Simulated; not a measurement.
# Ga_i in GaP: formation energy and charge states

A Ga interstitial, placed in a void with 6 neighbours (Ga_i) in GaP (F4̄3m), in a supercell of 54 atoms. The energies are HSE06 results of an electronic-structure code, at geometries from r²SCAN. Formation energies are given under P-rich conditions. The solid line is the lowest formation energy, dotted lines continue each charge state, and the slope is the charge.

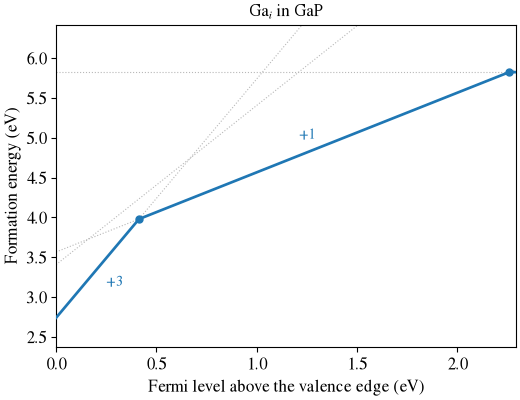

From the valence edge to the conduction edge the lowest charge state goes +3 → +1 → 0. The transition levels are ε(+3/+1) = 0.41 eV and ε(+1/0) = 2.26 eV, counted from the valence edge. +2 is never the lowest state: the defect goes from +3 straight to +1, which is called negative-U behaviour. ε(+1/0) lies so close to a band edge that a cell of 54 atoms can't tell it from a shallow level.

```
charge state  formation energy at the valence edge (eV)  at the conduction edge (eV)
          +3                                       2.74                         9.61
          +2                                       3.41                         7.99
          +1                                       3.57                         5.86
           0                                       5.82                         5.82
```

Charge states from +3 to 0 were run. Only this site was run; in some charge states another one may be lower. Charged states carry corrections for the periodic images and the potential's zero, of up to 1.88 eV. The gap is 2.29 eV in HSE06. Each limit is set by that element alone; where another compound of these elements is stable, the true range is narrower.

Unless a measurement is named, the values are calculated.

Measured cost of this study's runs, whether or not they are used above, on shared hosts:

| run | level | formula | atoms | charge | k-mesh | cutoff | hardware | wall time |
| --- | --- | --- | --- | --- | --- | --- | --- | --- |
| SCF and fields at the nuclei | HSE06, spin-polarised | Ga28P27 | 55 | 0 | 2×2×2 | 420 eV | 1 × NVIDIA GB200 (shared by up to 2 runs) with 32 threads of Arm Neoverse V2 | 52 s |
| SCF | HSE06 | Ga28P27 | 55 | +1 | 2×2×2 | 420 eV | 1 × NVIDIA GB200 (shared by up to 2 runs) with 32 threads of Arm Neoverse V2 | 26 s |
| SCF and fields at the nuclei | HSE06, spin-polarised | Ga28P27 | 55 | +2 | 2×2×2 | 420 eV | 1 × NVIDIA GB200 (shared by up to 2 runs) with 32 threads of Arm Neoverse V2 | 50 s |
| SCF | HSE06 | Ga28P27 | 55 | +3 | 2×2×2 | 420 eV | 1 × NVIDIA GB200 (shared by up to 2 runs) with 32 threads of Arm Neoverse V2 | 22 s |
| SCF | HSE06 | GaP | 54 | 0 | 2×2×2 | 420 eV | 1 × NVIDIA GB200 (shared by up to 2 runs) with 32 threads of Arm Neoverse V2 | 11 s |
| SCF | HSE06 | GaP | 2 | 0 | 6×6×6 | 420 eV | 1 × NVIDIA GB200 (shared by up to 2 runs) with 32 threads of Arm Neoverse V2 | 2.8 s |
| place-levels (post-processing) | HSE06 | Ga28P27 | 55 | 0 | – | – | 32 threads of Arm Neoverse V2 | 0.24 s |

Each time is that of one step. Some steps read the files of earlier runs, which need not all be listed here.
